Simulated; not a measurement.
Run report: RuO2, single-point calculation

RuO2, computed with RKS PBE0-D4/def2-TZVP.

The geometry comes from this level: B3LYP-D4/def2-TZVP.

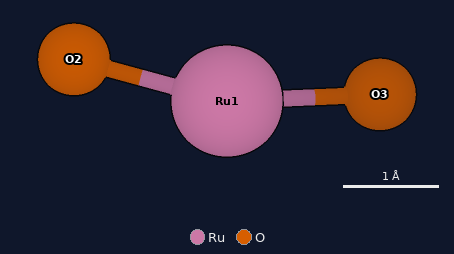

Figure 1. The structure (ball-and-stick view, seen at an oblique angle; atoms are numbered from 1 in the order of the input). Sticks mark near contacts.

## Summary

- outcome: converged
- total energy: −6671.8672 eV
- mean-field energy: −6671.8233 eV
- dispersion energy: −0.0439 eV
- SCF solution under orbital rotations: stable
- HOMO: −7.76 eV
- LUMO: −4.28 eV
- hardware: 4 threads of Arm Neoverse V2, 23 GiB of memory available, shared host
- wall time: 0.85 s (CPU time 3 s)
- peak memory: 0.15 GiB

## The input
```yaml
crystal:
  periodic: [false, false, false]
  atoms:
    - {symbol: Ru, position_ang: [0.013916, 0.135537, -0.202281]}
    - {symbol: O, position_ang: [-1.598902, -0.304544, -0.167037]}
    - {symbol: O, position_ang: [1.584986, 0.169006, 0.369308]}
basis:
  gaussian: {orbitals: def2-TZVP, initial_orbitals: start.molden}
hamiltonian: {xc: pbe0, dispersion: d4}
output: {orbitals: {seedname: orbitals}}
```

Launch command:
```bash
dft run in.yaml --threads 4 --pin off --events-out ev --progress --plain --max-ram 3916MiB
```

## Log
```
Functional definition: PBE0
  name "PBE0"
  cite "Adamo & Barone, J. Chem. Phys. 110, 6158 (1999) doi:10.1063/1.478522"
  cite "Perdew, Burke & Ernzerhof, Phys. Rev. Lett. 77, 3865 (1996) doi:10.1103/PhysRevLett.77.3865"
  parent pbe
  parameter a = 0.25
  parameter kappa = 0.804
  parameter beta = 0.06672455060314922
  exchange = (1 - a)*pbe_x(kappa = kappa, mu = beta*pi^2/3) + a*exact_x
  correlation = pbe_c(beta = beta)
680 factors; their error is unknown
mean field evaluation 1: about -6633.1954 eV, gradient 1.1e2 eV
mean field evaluation 2: about -6652.3136 eV, gradient 2.9e1 eV
mean field evaluation 4: about -6660.6628 eV, gradient 6.9e1 eV
mean field evaluation 8: about -6671.8231 eV, gradient 1.4e-1 eV
mean field evaluation 16: about -6671.5843 eV, gradient 1.1e1 eV
mean field -6671.82325227 eV, -245.1849821966 hartree, gradient 9.3e-6 eV, S^2 0.000000; 1 other end points of the search recorded, 0 dependent functions left out
reference -6671.82329117 eV, -245.1849836262 hartree; 16, 16 occupied and 86, 86 virtual orbitals, 680 factors
Total energy: -6671.86721285 eV, -245.1865977181 hartree
```

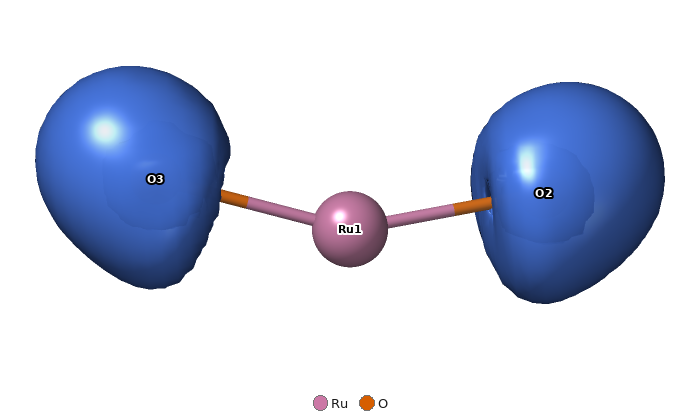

Figure 2. Isosurface of the ELF at 0.75 (blue), seen at a tilt. Core shells and regions of very low density are left out. Values along some short contacts: Ru–O (1.67 Å): the ELF peaks at about 0.80 in the valence shell of O, 0.5 Å from its nucleus, and drops to about 0.35 between the two atoms.

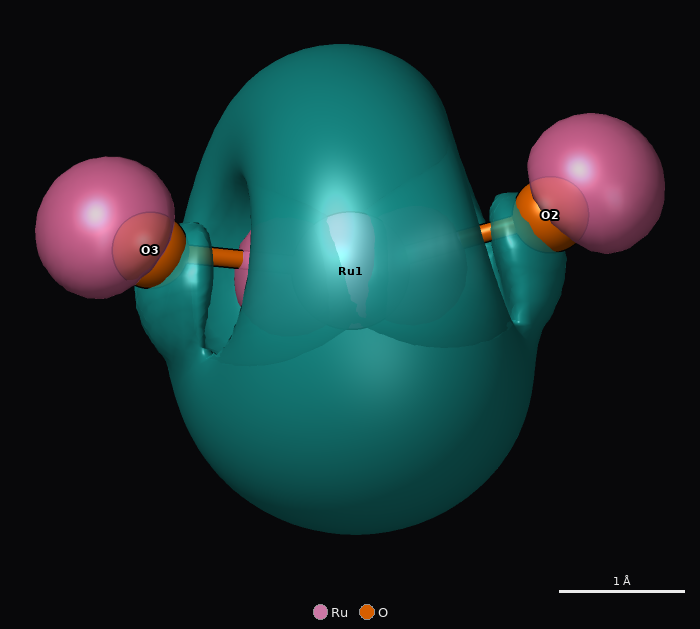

Figure 3. One frontier orbital at ±0.1 Å⁻³ᐟ² (teal and pink are the two phases), seen at a tilt. The LUMO, at −4.28 eV. Its weight (Hirshfeld) is mainly on Ru1 (85 %), O2 (10 %) and O3 (10 %); it is symmetric in the molecular plane (σ or in-plane lone-pair type).

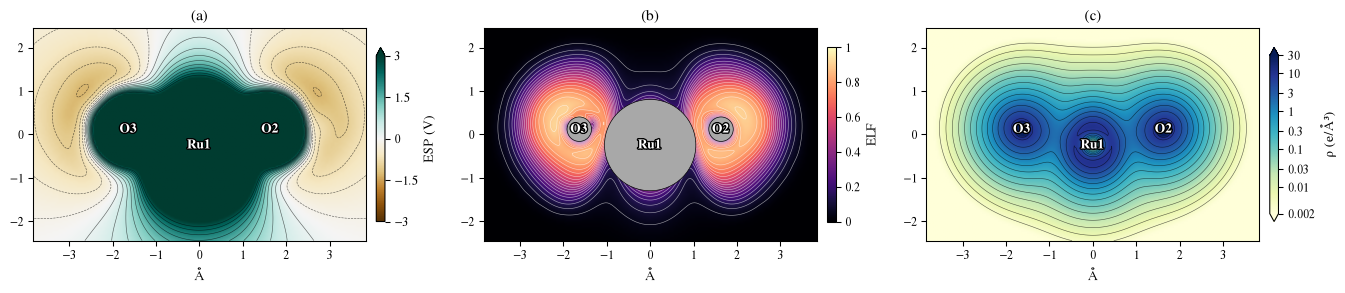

Figure 4. (a) molecular electrostatic potential; (b) ELF; (c) total electron density on the molecular plane. Grey discs, where drawn, cover atomic cores. Ru–O (1.67 Å): ρ is about 1.9 e/Å³ halfway; the ELF peaks at about 0.80 in the valence shell of O, 0.5 Å from its nucleus, and drops to about 0.35 between the two atoms.

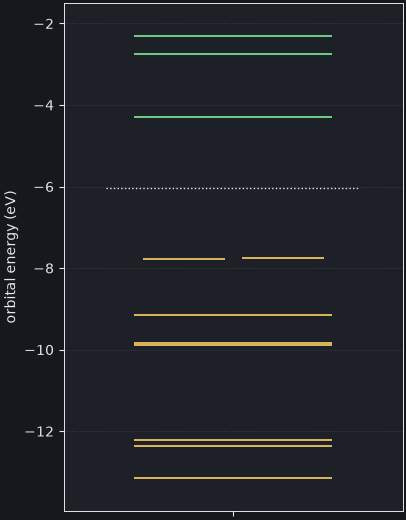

Figure 5. Orbital energies near the frontier; the dotted line parts filled from empty levels, and levels within 0.02 eV of each other stand side by side. Highest filled −7.76 eV, lowest empty −4.28 eV, 3.48 eV apart.
